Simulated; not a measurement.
**Run report: Ta₂N, geometry relaxation (part 1 of 2)**

Ta₂N (P-31m, 9 atoms in the cell), computed with DFT PBEsol, scalar-relativistic, plane waves, PAW, no spin polarisation.

The structure derives from a Materials Project entry. It belongs to a series of runs on one base structure; here: relaxed at 6 GPa. Figures and captions count atoms from 1; the log counts them from 0 in places.

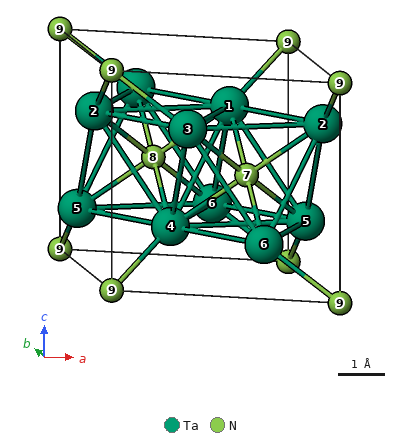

**Figure 1.** The input geometry (ball-and-stick view of the cell of the calculation, seen slightly off an axis; atoms are numbered from 1 in the order of the input). An atom can appear more than once, as a periodic image.

## Input
```yaml
crystal:
  lattice:
    - [5.2524350249, 0.0, 0.0]
    - [-2.6262175125, 4.5487421633, 0.0]
    - [0.0, 0.0, 4.9047244698]
  atoms:
    - { symbol: Ta, position: [0.6669666531, 0.6669666531, 0.7527419349] }
    - { symbol: Ta, position: [0.0, 0.3330333469, 0.7527419349] }
    - { symbol: Ta, position: [0.3330333469, 0.0, 0.7527419349] }
    - { symbol: Ta, position: [0.3330333469, 0.3330333469, 0.2472580651] }
    - { symbol: Ta, position: [0.0, 0.6669666531, 0.2472580651] }
    - { symbol: Ta, position: [0.6669666531, 0.0, 0.2472580651] }
    - { symbol: "N", position: [0.6666666667, 0.3333333333, 0.5] }
    - { symbol: "N", position: [0.3333333333, 0.6666666667, 0.5] }
    - { symbol: "N", position: [0.0, 0.0, 0.0] }
basis:
  ecutwfc: 420
kpoints:
  mp_grid: { grid: [12, 12, 8] }
hamiltonian:
  xc: pbesol
scf:
  occupations: { method: fermi_dirac, width: 0.15 }
output:
  forces: true
  stress: true
  eigenvalues: true
relax:
  adjacent_minimum: "off"
  f_tol: 0.001
  max_steps: 60
  cell: { stress_tol: 0.02, p_target: 6.0 }
```

Hardware: 2 threads of Intel Xeon (Granite Rapids), 176 GiB of memory available, shared host.

Launch command:
```bash
dft run input.yaml --threads 2 --pin off --max-ram 6144MiB --backend cpu --events-out ev --progress --plain --runs-dir out
```

## Output
```
band count auto-derived: 58 (N_el = 93.0; filled up to band 47; 56 by the electrons, moments and atoms)
Engine: dft, x86_64-unknown-linux-gnu
Pseudopotentials: kind: paw
Pseudopotential: Ta, paw, valence charge 13, recommended cutoff 420 eV (normal), Ta.paw
Pseudopotential: N, paw, valence charge 5, recommended cutoff 420 eV (normal), N.paw
Functional definition: PBEsol
  exchange = pbesol_x
  correlation = pbesol_c
Crystal: 9 atoms, lattice volume = 117.184 Å³
Basis set: ecut = 420 eV, 2267 PW (Γ), exchange–correlation on 72×72×72 points (8 copies of the dense FFT grid, shifted against one another)
Bands: 58, of which v1, the nominal top of the filled ones, is band 47 counted from 1 (46 counted from 0)
Symmetry: 12 space group operations
Space group: P-31m (ITA 162), of the structure as read, at distance tolerance 4.9e-5 Å
k-points: 131 of 1152
Non-local potential: Ta, projectors of the file, l = 0: 3, l = 1: 2, l = 2: 2, l = 3: 1
Non-local potential: N, projectors of the file, l = 0: 2, l = 1: 2, l = 2: 1
PAW form: soft (Blöchl's): semilocal exchange-correlation on the pseudo side does not see the compensation charge
PAW frozen core: Ta, regenerated for the run's functional, and the local potential with it (the file was generated under x = pbe(κ = 0.804, μ = 0.2195149727645171), c = pbe(β = 0.06672455060314922))
PAW frozen core: N, regenerated for the run's functional, and the local potential with it (the file was generated under x = pbe(κ = 0.804, μ = 0.2195149727645171), c = pbe(β = 0.06672455060314922))
PAW one-centre angular grid: Ta, 590 points (default); XC on 64 Gauss nodes
PAW one-centre angular grid: N, 110 points (default); XC on 64 Gauss nodes
Initial density: superposition of atomic densities (neutral atoms: chi_scale 0, normalization atom), corrected by the library's trained network
Initial wavefunctions: pseudopotential atomic-orbital guess
Functional: x = pbesol(κ = 0.804, μ = 0.12345679012345678), c = pbesol(β = 0.046)
SCF iter   1: F=—  HF=-59984.065850 eV  |F-HF|=—  |Δ(HF+E_count)|=         —  Δρ=9.58e-3  dr2=9.36e-2  ethr=1.77e-3  ⟨swp⟩=5.2  Hψ=28604  notcnv=0
preconditioner: auto → Kerker (q_TF=auto, 2.625 Å⁻¹)  [metal: Δε(μ)=0.016 eV  Ē_g=8.348 eV  σ=0.150 eV  W_gap=0.03  n_scr=28 (ndim 8)  ℏωp=23.0 eV  f_vac=0.000  D(μ)=3.22/eV (n_scr^D=20)]
SCF iter   2: F=—  HF=-59984.048181 eV  |F-HF|=—  |Δ(HF+E_count)|=   1.77e-2  Δρ=3.91e-3  dr2=1.84e-2  ethr=1.01e-4  ⟨swp⟩=2.0  Hψ=10314  notcnv=0
SCF iter   3: F=—  HF=-59984.045785 eV  |F-HF|=—  |Δ(HF+E_count)|=   2.40e-3  Δρ=1.88e-3  dr2=5.41e-3  ethr=1.98e-5  ⟨swp⟩=1.0  Hψ=7603  notcnv=0
SCF iter   4: F=—  HF=-59984.044508 eV  |F-HF|=—  |Δ(HF+E_count)|=   1.28e-3  Δρ=2.75e-4  dr2=1.01e-4  ethr=5.81e-6  ⟨swp⟩=2.0  Hψ=9005  notcnv=0
SCF iter   5: F=—  HF=-59984.044494 eV  |F-HF|=—  |Δ(HF+E_count)|=   1.41e-5  Δρ=1.43e-4  dr2=2.11e-5  ethr=1.08e-7  ⟨swp⟩=2.0  Hψ=10763  notcnv=0
SCF iter   6: F=—  HF=-59984.044505 eV  |F-HF|=—  |Δ(HF+E_count)|=   1.11e-5  Δρ=2.56e-5  dr2=6.67e-7  ethr=2.27e-8  ⟨swp⟩=2.0  Hψ=10423  notcnv=0
SCF iter   7: F=-59984.044505 eV  HF=-59984.044505 eV  |F-HF|=1.76e-8  |Δ(HF+E_count)|=   1.15e-7  Δρ=5.37e-6  dr2=3.28e-8  ethr=1.08e-10  ⟨swp⟩=8.5  Hψ=29712  notcnv=0
SCF 1 converged in 7 iterations: F = -59984.044505 eV  dr2 = 3.28e-8
  greatest PAW one-centre occupation: 1.000 electrons in one spin orbital (limit 2), on the Ta atom at site 4 (counted from 0), in its partial waves of l = 0
relax step   1: F+E_penalty+E_count = -59984.04450517 eV  Δ(F+E_penalty+E_count) = +0.000e0 eV  max|allowed force component| = 2.228e-5 eV/Å  Δτ_max = 0.0000 Å  P = +1.981 GPa  Ω = 117.184 Å³  (7 SCF iters, dr2 threshold 1.00e-7 eV, accepted)
Crystal: 9 atoms, lattice volume = 114.183 Å³
Basis set: ecut = 420 eV, 2243 PW (Γ), exchange–correlation on 72×72×72 points (8 copies of the dense FFT grid, shifted against one another)
Initial density: handed on by an earlier stage of this run
Initial wavefunctions: those handed on with the density
iter 1 solved again at ethr=3.23e-5 eV; its pass at ethr=3.10e-3 eV (dr2=3.01e-2 eV) is discarded
SCF iter   1: F=—  HF=-59983.933923 eV  |F-HF|=—  |Δ(HF+E_count)|=         —  Δρ=3.47e-3  dr2=3.11e-2  ethr=3.23e-5  ⟨swp⟩=1.0  Hψ=35492  notcnv=0
preconditioner: auto → Kerker (q_TF=auto, 2.637 Å⁻¹)  [metal: Δε(μ)=0.014 eV  Ē_g=8.543 eV  σ=0.150 eV  W_gap=0.02  n_scr=28 (ndim 8)  ℏωp=23.3 eV  f_vac=0.000  D(μ)=3.08/eV (n_scr^D=20)]
SCF iter   2: F=—  HF=-59983.929328 eV  |F-HF|=—  |Δ(HF+E_count)|=   4.60e-3  Δρ=1.72e-3  dr2=1.14e-2  ethr=3.23e-5  ⟨swp⟩=2.0  Hψ=8373  notcnv=0
SCF iter   3: F=—  HF=-59983.926698 eV  |F-HF|=—  |Δ(HF+E_count)|=   2.63e-3  Δρ=7.59e-4  dr2=1.52e-3  ethr=1.22e-5  ⟨swp⟩=2.0  Hψ=8990  notcnv=0
SCF iter   4: F=—  HF=-59983.926291 eV  |F-HF|=—  |Δ(HF+E_count)|=   4.06e-4  Δρ=1.47e-4  dr2=3.16e-5  ethr=1.64e-6  ⟨swp⟩=2.0  Hψ=10502  notcnv=0
SCF iter   5: F=—  HF=-59983.926296 eV  |F-HF|=—  |Δ(HF+E_count)|=   4.36e-6  Δρ=5.43e-5  dr2=3.30e-6  ethr=3.40e-8  ⟨swp⟩=2.0  Hψ=10637  notcnv=0
SCF iter   6: F=-59983.926295 eV  HF=-59983.926295 eV  |F-HF|=1.63e-7  |Δ(HF+E_count)|=   6.40e-7  Δρ=1.65e-5  dr2=3.02e-7  ethr=9.68e-10  ⟨swp⟩=8.1  Hψ=31029  notcnv=0
SCF 2 converged in 6 iterations: F = -59983.926295 eV  dr2 = 3.02e-7
  greatest PAW one-centre occupation: 1.000 electrons in one spin orbital (limit 2), on the Ta atom at site 5 (counted from 0), in its partial waves of l = 0
relax step   2: F+E_penalty+E_count = -59983.92629486 eV  Δ(F+E_penalty+E_count) = +1.182e-1 eV  max|allowed force component| = 2.546e-1 eV/Å  Δτ_max = 0.0127 Å  P = +10.458 GPa  Ω = 114.183 Å³  energy of the carried Pulay correction = +5.689e-3 eV  (6 SCF iters, dr2 threshold 9.00e-7 eV, rejected (line search))
Crystal: 9 atoms, lattice volume = 115.766 Å³
Basis set: ecut = 420 eV, 2255 PW (Γ), exchange–correlation on 72×72×72 points (8 copies of the dense FFT grid, shifted against one another)
iter 1 solved again at ethr=2.35e-5 eV; its pass at ethr=3.10e-3 eV (dr2=2.18e-2 eV) is discarded
SCF iter   1: F=—  HF=-59984.017909 eV  |F-HF|=—  |Δ(HF+E_count)|=         —  Δρ=2.49e-3  dr2=2.20e-2  ethr=2.35e-5  ⟨swp⟩=1.0  Hψ=34315  notcnv=0
preconditioner: auto → Kerker (q_TF=auto, 2.631 Å⁻¹)  [metal: Δε(μ)=0.029 eV  Ē_g=8.463 eV  σ=0.150 eV  W_gap=0.05  n_scr=28 (ndim 8)  ℏωp=23.2 eV  f_vac=0.000  D(μ)=3.20/eV (n_scr^D=20)]
SCF iter   2: F=—  HF=-59984.014811 eV  |F-HF|=—  |Δ(HF+E_count)|=   3.10e-3  Δρ=1.41e-3  dr2=8.56e-3  ethr=2.35e-5  ⟨swp⟩=1.1  Hψ=7609  notcnv=0
SCF iter   3: F=—  HF=-59984.012674 eV  |F-HF|=—  |Δ(HF+E_count)|=   2.14e-3  Δρ=6.54e-4  dr2=8.92e-4  ethr=9.21e-6  ⟨swp⟩=2.0  Hψ=9398  notcnv=0
SCF iter   4: F=—  HF=-59984.012458 eV  |F-HF|=—  |Δ(HF+E_count)|=   2.16e-4  Δρ=1.27e-4  dr2=2.35e-5  ethr=9.59e-7  ⟨swp⟩=2.0  Hψ=10551  notcnv=0
SCF iter   5: F=—  HF=-59984.012467 eV  |F-HF|=—  |Δ(HF+E_count)|=   9.15e-6  Δρ=3.09e-5  dr2=2.19e-6  ethr=2.53e-8  ⟨swp⟩=2.0  Hψ=10356  notcnv=0
SCF iter   6: F=—  HF=-59984.012467 eV  |F-HF|=—  |Δ(HF+E_count)|=   2.28e-7  Δρ=9.23e-6  dr2=1.05e-7  ethr=2.36e-9  ⟨swp⟩=2.0  Hψ=10193  notcnv=0
SCF iter   7: F=—  HF=-59984.012467 eV  |F-HF|=—  |Δ(HF+E_count)|=   2.25e-8  Δρ=4.06e-6  dr2=2.07e-8  ethr=1.13e-10  ⟨swp⟩=2.0  Hψ=10783  notcnv=0
SCF iter   8: F=—  HF=-59984.012467 eV  |F-HF|=—  |Δ(HF+E_count)|=   5.06e-9  Δρ=5.64e-7  dr2=5.88e-10  ethr=2.23e-11  ⟨swp⟩=2.0  Hψ=10538  notcnv=0
SCF iter   9: F=—  HF=-59984.012467 eV  |F-HF|=—  |Δ(HF+E_count)|=  1.24e-10  Δρ=8.47e-8  dr2=1.45e-11  ethr=1.00e-12  ⟨swp⟩=2.0  Hψ=9595  notcnv=0
SCF iter  10: F=-59984.012467 eV  HF=-59984.012467 eV  |F-HF|=2.18e-11  |Δ(HF+E_count)|=  2.91e-11  Δρ=1.91e-8  dr2=1.06e-12  ethr=1.00e-12  ⟨swp⟩=6.5  Hψ=31895  notcnv=0
SCF 3 converged in 10 iterations: F = -59984.012467 eV  dr2 = 1.06e-12
relax step   3: F+E_penalty+E_count = -59984.01246657 eV  Δ(F+E_penalty+E_count) = +3.204e-2 eV  max|allowed force component| = 5.436e-3 eV/Å  Δτ_max = 0.0011 Å  P = +5.894 GPa  Ω = 115.766 Å³  energy of the carried Pulay correction = +2.668e-3 eV  (10 SCF iters, accepted)
Crystal: 9 atoms, lattice volume = 115.730 Å³
iter 1 solved again at ethr=9.30e-9 eV; its pass at ethr=3.10e-3 eV (dr2=8.65e-6 eV) is discarded
SCF iter   1: F=—  HF=-59984.011201 eV  |F-HF|=—  |Δ(HF+E_count)|=         —  Δρ=1.02e-4  dr2=1.23e-5  ethr=9.30e-9  ⟨swp⟩=3.0  Hψ=37389  notcnv=0
preconditioner: auto → Kerker (q_TF=auto, 2.631 Å⁻¹)  [metal: Δε(μ)=0.010 eV  Ē_g=8.463 eV  σ=0.150 eV  W_gap=0.02  n_scr=28 (ndim 8)  ℏωp=23.2 eV  f_vac=0.000  D(μ)=3.18/eV (n_scr^D=20)]
SCF iter   2: F=—  HF=-59984.011211 eV  |F-HF|=—  |Δ(HF+E_count)|=   9.57e-6  Δρ=5.96e-5  dr2=4.46e-6  ethr=9.30e-9  ⟨swp⟩=1.3  Hψ=8088  notcnv=0
SCF iter   3: F=—  HF=-59984.011209 eV  |F-HF|=—  |Δ(HF+E_count)|=   1.65e-6  Δρ=1.49e-5  dr2=2.87e-7  ethr=4.80e-9  ⟨swp⟩=2.5  Hψ=11655  notcnv=0
SCF iter   4: F=-59984.011209 eV  HF=-59984.011209 eV  |F-HF|=4.96e-9  |Δ(HF+E_count)|=   6.90e-8  Δρ=4.59e-6  dr2=1.54e-8  ethr=1.58e-10  ⟨swp⟩=5.6  Hψ=27030  notcnv=0
SCF 4 converged in 4 iterations: F = -59984.011209 eV  dr2 = 1.54e-8
relax step   4: F+E_penalty+E_count = -59984.01120906 eV  Δ(F+E_penalty+E_count) = +1.258e-3 eV  max|allowed force component| = 2.827e-3 eV/Å  Δτ_max = 0.0001 Å  P = +6.003 GPa  Ω = 115.730 Å³  energy of the carried Pulay correction = +2.738e-3 eV  (4 SCF iters, dr2 threshold 1.47e-7 eV, accepted)
iter 1 solved again at ethr=4.28e-9 eV; its pass at ethr=3.10e-3 eV (dr2=3.98e-6 eV) is discarded
SCF iter   1: F=—  HF=-59984.011212 eV  |F-HF|=—  |Δ(HF+E_count)|=         —  Δρ=3.99e-5  dr2=3.96e-6  ethr=4.28e-9  ⟨swp⟩=2.0  Hψ=33368  notcnv=0
preconditioner: auto → Kerker (q_TF=auto, 2.631 Å⁻¹)  [metal: Δε(μ)=0.010 eV  Ē_g=8.464 eV  σ=0.150 eV  W_gap=0.02  n_scr=28 (ndim 8)  ℏωp=23.2 eV  f_vac=0.000  D(μ)=3.18/eV (n_scr^D=20)]
SCF iter   2: F=—  HF=-59984.011224 eV  |F-HF|=—  |Δ(HF+E_count)|=   1.18e-5  Δρ=1.73e-5  dr2=9.24e-7  ethr=4.26e-9  ⟨swp⟩=2.0  Hψ=8691  notcnv=0
SCF iter   3: F=—  HF=-59984.011224 eV  |F-HF|=—  |Δ(HF+E_count)|=   2.26e-7  Δρ=7.37e-6  dr2=2.31e-7  ethr=9.93e-10  ⟨swp⟩=2.3  Hψ=10350  notcnv=0
SCF iter   4: F=—  HF=-59984.011224 eV  |F-HF|=—  |Δ(HF+E_count)|=   5.77e-8  Δρ=2.00e-6  dr2=2.96e-9  ethr=2.48e-10  ⟨swp⟩=2.0  Hψ=10139  notcnv=0
SCF iter   5: F=-59984.011224 eV  HF=-59984.011224 eV  |F-HF|=3.20e-10  |Δ(HF+E_count)|=   1.05e-9  Δρ=4.27e-7  dr2=3.70e-10  ethr=2.18e-12  ⟨swp⟩=4.1  Hψ=23658  notcnv=0
SCF 5 converged in 5 iterations: F = -59984.011224 eV  dr2 = 3.70e-10
relax step   5: F+E_penalty+E_count = -59984.01122405 eV  Δ(F+E_penalty+E_count) = -1.499e-5 eV  max|allowed force component| = 2.220e-3 eV/Å  Δτ_max = 0.0001 Å  P = +6.003 GPa  Ω = 115.730 Å³  energy of the carried Pulay correction = +2.737e-3 eV  (5 SCF iters, dr2 threshold 2.03e-9 eV, accepted)
Crystal: 9 atoms, lattice volume = 115.731 Å³
iter 1 solved again at ethr=5.87e-10 eV; its pass at ethr=3.10e-3 eV (dr2=5.46e-7 eV) is discarded
SCF iter   1: F=—  HF=-59984.011238 eV  |F-HF|=—  |Δ(HF+E_count)|=         —  Δρ=1.52e-5  dr2=6.67e-7  ethr=5.87e-10  ⟨swp⟩=2.1  Hψ=33387  notcnv=0
SCF iter   2: F=—  HF=-59984.011250 eV  |F-HF|=—  |Δ(HF+E_count)|=   1.23e-5  Δρ=6.05e-6  dr2=1.56e-7  ethr=5.87e-10  ⟨swp⟩=2.0  Hψ=9977  notcnv=0
SCF iter   3: F=—  HF=-59984.011250 eV  |F-HF|=—  |Δ(HF+E_count)|=   3.25e-8  Δρ=2.60e-6  dr2=3.44e-8  ethr=1.68e-10  ⟨swp⟩=2.0  Hψ=8917  notcnv=0
SCF iter   4: F=—  HF=-59984.011250 eV  |F-HF|=—  |Δ(HF+E_count)|=   9.34e-9  Δρ=7.53e-7  dr2=5.66e-10  ethr=3.70e-11  ⟨swp⟩=2.0  Hψ=9832  notcnv=0
SCF iter   5: F=-59984.011250 eV  HF=-59984.011250 eV  |F-HF|=5.82e-11  |Δ(HF+E_count)|=  1.82e-10  Δρ=2.97e-7  dr2=8.90e-11  ethr=1.00e-12  ⟨swp⟩=4.2  Hψ=23674  notcnv=0
SCF 6 converged in 5 iterations: F = -59984.011250 eV  dr2 = 8.90e-11
relax step   6: F+E_penalty+E_count = -59984.01125015 eV  Δ(F+E_penalty+E_count) = -2.610e-5 eV  max|allowed force component| = 5.992e-5 eV/Å  Δτ_max = 0.0001 Å  P = +6.000 GPa  Ω = 115.731 Å³  energy of the carried Pulay correction = +2.736e-3 eV  (5 SCF iters, dr2 threshold 3.08e-10 eV, accepted)
Initial wavefunctions: pseudopotential atomic-orbital guess (no wavefunctions were taken with the density)
iter 1 solved again at ethr=3.81e-8 eV; its pass at ethr=3.10e-3 eV (dr2=3.54e-5 eV) is discarded
SCF iter   1: F=—  HF=-59984.008673 eV  |F-HF|=—  |Δ(HF+E_count)|=         —  Δρ=5.39e-5  dr2=5.19e-7  ethr=3.81e-8  ⟨swp⟩=4.0  Hψ=51168  notcnv=0
SCF iter   2: F=—  HF=-59984.008686 eV  |F-HF|=—  |Δ(HF+E_count)|=   1.31e-5  Δρ=2.73e-5  dr2=1.10e-7  ethr=5.58e-10  ⟨swp⟩=2.0  Hψ=10250  notcnv=0
SCF iter   3: F=—  HF=-59984.008687 eV  |F-HF|=—  |Δ(HF+E_count)|=   1.14e-7  Δρ=7.12e-6  dr2=7.29e-9  ethr=1.18e-10  ⟨swp⟩=2.4  Hψ=9272  notcnv=0
SCF iter   4: F=—  HF=-59984.008687 eV  |F-HF|=—  |Δ(HF+E_count)|=   7.81e-9  Δρ=3.33e-7  dr2=7.00e-11  ethr=7.84e-12  ⟨swp⟩=2.0  Hψ=9296  notcnv=0
SCF iter   5: F=-59984.008687 eV  HF=-59984.008687 eV  |F-HF|=1.46e-11  |Δ(HF+E_count)|=  3.64e-11  Δρ=8.16e-8  dr2=8.29e-12  ethr=1.00e-12  ⟨swp⟩=9.1  Hψ=35338  notcnv=0
SCF 7 converged in 5 iterations: F = -59984.008687 eV  dr2 = 8.29e-12
relax step   7: F+E_penalty+E_count = -59984.00868659 eV  Δ(F+E_penalty+E_count) = +2.564e-3 eV  max|allowed force component| = 5.932e-5 eV/Å  Δτ_max = 0.0000 Å  P = +5.964 GPa  Ω = 115.731 Å³  stress off target by 3.68e-2 GPa  SCF on the basis re-selected at this cell (its energy is not comparable with the rows above)  (5 SCF iters)
basis re-selected at this cell: Δ(F+E_penalty+E_count) = +2.564e-3 eV, ΔP = -0.036 GPa vs the last step (what re-selecting the basis moved, of the pressure what is left beyond the Pulay correction that the steps carried, after the strain that the cell walked since its last selection, with what the two solves' SCF thresholds leave and, on support functions, any second-order correction that the steps lacked; it is no measure of the basis error at this ecutwfc). This SCF's stress stands 3.68e-2 GPa from its target on what of the cell is left free (relax.cell.stress_tol is 2.00e-2 GPa) and its largest allowed force component is 5.93e-5 eV/Å (relax.f_tol is 1.00e-3 eV/Å): not within both, so this SCF does not close the relaxation
Crystal: 9 atoms, lattice volume = 115.718 Å³
iter 1 solved again at ethr=2.15e-10 eV; its pass at ethr=3.10e-3 eV (dr2=2.00e-7 eV) is discarded
SCF iter   1: F=—  HF=-59984.008224 eV  |F-HF|=—  |Δ(HF+E_count)|=         —  Δρ=1.23e-5  dr2=1.77e-7  ethr=2.15e-10  ⟨swp⟩=2.1  Hψ=33354  notcnv=0
SCF iter   2: F=—  HF=-59984.008236 eV  |F-HF|=—  |Δ(HF+E_count)|=   1.23e-5  Δρ=3.82e-6  dr2=2.56e-8  ethr=1.91e-10  ⟨swp⟩=2.0  Hψ=9968  notcnv=0
SCF iter   3: F=—  HF=-59984.008236 eV  |F-HF|=—  |Δ(HF+E_count)|=   3.46e-9  Δρ=1.68e-6  dr2=6.44e-9  ethr=2.75e-11  ⟨swp⟩=2.2  Hψ=9397  notcnv=0
SCF iter   4: F=-59984.008236 eV  HF=-59984.008236 eV  |F-HF|=1.24e-10  |Δ(HF+E_count)|=   1.70e-9  Δρ=2.56e-7  dr2=1.87e-10  ethr=3.64e-12  ⟨swp⟩=4.2  Hψ=23506  notcnv=0
SCF 8 converged in 4 iterations: F = -59984.008236 eV  dr2 = 1.87e-10
relax step   8: F+E_penalty+E_count = -59984.00823631 eV  Δ(F+E_penalty+E_count) = +4.503e-4 eV  max|allowed force component| = 1.908e-5 eV/Å  Δτ_max = 0.0000 Å  P = +6.000 GPa  Ω = 115.718 Å³  energy of the carried Pulay correction = +2.401e-5 eV  (4 SCF iters, dr2 threshold 3.39e-9 eV, accepted)
iter 1 solved again at ethr=3.48e-8 eV; its pass at ethr=3.10e-3 eV (dr2=3.23e-5 eV) is discarded
SCF iter   1: F=—  HF=-59984.008198 eV  |F-HF|=—  |Δ(HF+E_count)|=         —  Δρ=7.69e-7  dr2=3.77e-10  ethr=3.48e-8  ⟨swp⟩=4.0  Hψ=51455  notcnv=0
eigensolver tolerance schedule: the retry pair's looser diagonalisation over-reported the residual by 85827.25 of it (diagonalisation noise at 25.86 of the residual, at the tolerance the schedule requests for it); recorded, not acted on — ethr = c·dr2/N_el stays at c = 1.0e-1
SCF iter   2: F=—  HF=-59984.008211 eV  |F-HF|=—  |Δ(HF+E_count)|=   1.25e-5  Δρ=3.70e-7  dr2=9.32e-11  ethr=1.00e-12  ⟨swp⟩=3.5  Hψ=20604  notcnv=0
SCF iter   3: F=—  HF=-59984.008211 eV  |F-HF|=—  |Δ(HF+E_count)|=  2.18e-11  Δρ=1.56e-7  dr2=2.14e-11  ethr=1.00e-12  ⟨swp⟩=1.0  Hψ=7598  notcnv=0
SCF iter   4: F=-59984.008211 eV  HF=-59984.008211 eV  |F-HF|=1.46e-11  |Δ(HF+E_count)|=  7.28e-12  Δρ=3.40e-8  dr2=3.83e-12  ethr=1.00e-12  ⟨swp⟩=9.9  Hψ=34364  notcnv=0
SCF 9 converged in 4 iterations: F = -59984.008211 eV  dr2 = 3.83e-12
relax step   9: F+E_penalty+E_count = -59984.00821053 eV  Δ(F+E_penalty+E_count) = +2.578e-5 eV  max|allowed force component| = 1.114e-5 eV/Å  Δτ_max = 0.0000 Å  P = +6.000 GPa  Ω = 115.718 Å³  stress off target by 3.13e-4 GPa  SCF on the basis re-selected at this cell (its energy is not comparable with the rows above)  (4 SCF iters)
```

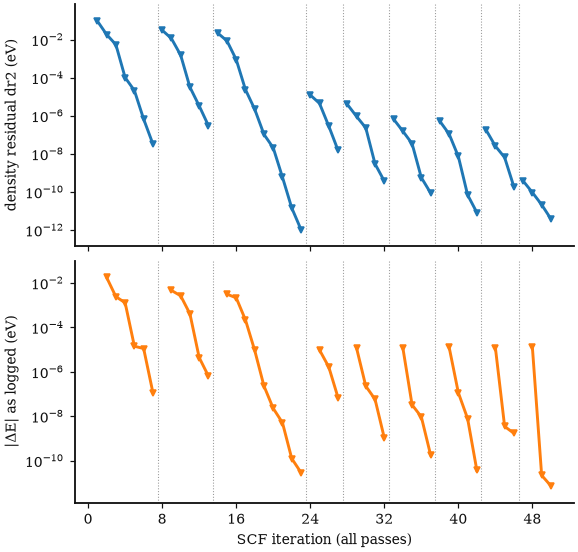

**Figure 2.** Convergence of the self-consistent field: density residual dr2 and size of the energy change against the SCF iteration. The dotted lines part the SCF passes of the relaxation: geometry steps, rejected trials and re-solves on a re-selected basis. The 9 passes take 4 to 10 iterations each, 50 in all.

Run time: the PBEsol cell relaxation behind this (9 atoms in its input) needed 1.8 min on 2 threads of Intel Xeon 6975P-C (Granite Rapids). The machine was shared, and the program was a development build.
